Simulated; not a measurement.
# Band structure of CsSnBr₃

CsSnBr₃ in the cubic space group Pm3̄m; a = 5.839 Å. The plot shows bands computed with PBE (a plane-wave cutoff of 420 eV and 4 × 4 × 4 k-points). Dots are the computed points. Zero is the top of the valence band.

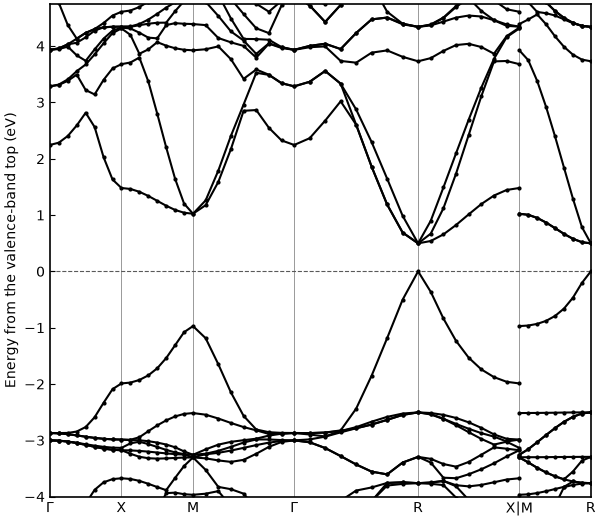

Both band edges lie at R on this path. The smallest gap on the path, 0.50 eV, is a vertical one to within 0.01 eV. The run leaves out spin–orbit coupling, which for Sn splits and shifts bands noticeably.

| point | highest filled (eV) | lowest empty (eV) | difference (eV) |
| --- | --- | --- | --- |
| Γ | −2.87 | 2.24 | 5.11 |
| X | −1.99 | 1.48 | 3.47 |
| M | −0.97 | 1.02 | 2.00 |
| R | 0.00 | 0.50 | 0.50 |

Run time: 6.6 s on 4 threads of Intel Xeon at 2.50GHz (Skylake/Cascade Lake), shared host (SCF and bands, PBE, CsSnBr3, 5 atoms, k-mesh 4×4×4, cutoff 420 eV).
